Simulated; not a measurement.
# Simulated emission lines of MoSeS monolayer

MoSeS monolayer, a = 3.253 Å in the plane. Computed with LDA (a plane-wave cutoff of 420 eV and 12 × 12 × 1 k-points). Each emission line was made from the density of states around the emitting atom, broadened by 0.3 eV (Gaussian, full width), by the core hole's lifetime and by 0.05 eV more for each eV of depth, for the lifetime of the hole that is left in the band, without transition matrix elements; energies count from the valence-band top, not from the core level.

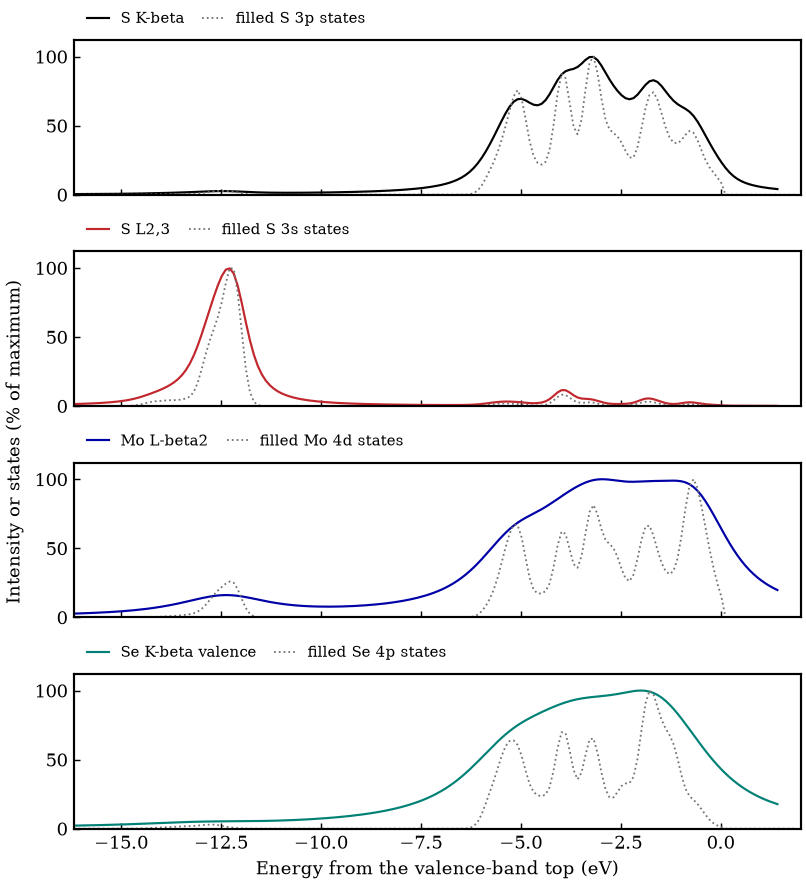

Maxima of at least 15 % of a line's height: S K-beta at −5.0 eV (70 %), −3.2 eV (100 %) and −1.7 eV (83 %); S L2,3 at −12.3 eV; Mo L-beta2 at −12.4 eV (16 %) and −3.0 eV (100 %); Se K-beta valence at −2.0 eV. Each line shows only some of the states around its own atom: S K-beta the p states of S; S L2,3 the s and d states of S (this run's projection holds S 3s alone); Mo L-beta2 the d states of Mo; Se K-beta valence the p states of Se.

Measured cost: 12 s on 2 threads of Arm Neoverse V2, shared host (SCF, states at listed k-points, fields at the nuclei and DOS, LDA, MoSeS, 3 atoms, k-mesh 12×12×1, cutoff 420 eV).
